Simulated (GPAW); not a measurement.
# Band structure of MgSe

MgSe (space group F4̄3m, No. 216), with a = 5.938 Å. The plot shows bands taken from an LDA calculation by GPAW (a plane-wave cutoff of 450 eV). Dots are the computed points. Zero is the top of the valence band.

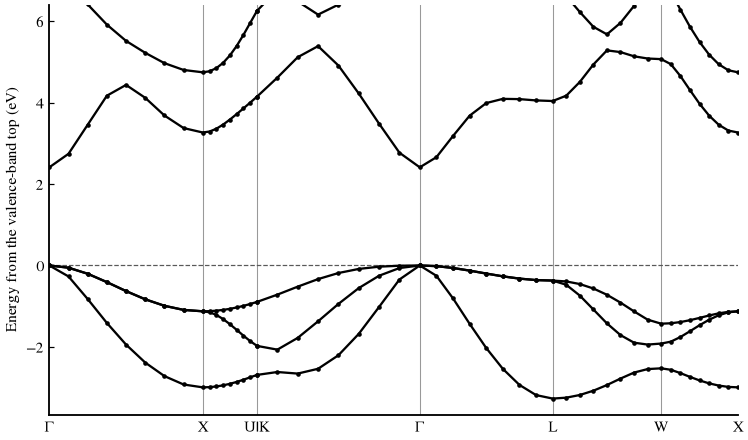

Both band edges lie at Γ on this path. The smallest gap on the path, 2.41 eV, is a vertical one to within 0.01 eV. The uppermost set of filled bands, three in number, spans 3.3 eV on these lines. Gaps from LDA tend to fall short of measured ones, often by a third or more. Spin–orbit coupling isn't included. MgSe normally takes another structure (Fm3̄m).

| point | highest filled (eV) | lowest empty (eV) | difference (eV) |
| --- | --- | --- | --- |
| Γ | 0.00 | 2.41 | 2.41 |
| X | −1.13 | 3.27 | 4.39 |
| U | −0.90 | 4.15 | 5.05 |
| K | −0.90 | 4.15 | 5.05 |
| L | −0.37 | 4.04 | 4.41 |
| W | −1.43 | 5.07 | 6.50 |

Wall times in the study that this comes from, which may hold more runs than are used here (GPAW, LDA, MgSe, 2 atoms, cutoff 450 eV), all on 4 MPI ranks of Arm Neoverse V2, shared host:

| run | k-mesh | wall time |
| --- | --- | --- |
| SCF | 8×8×8 | 4.3 s |
| bands | – | 5.3 s |

Each time is that of one step. Some steps read the files of earlier runs, which need not all be listed here.
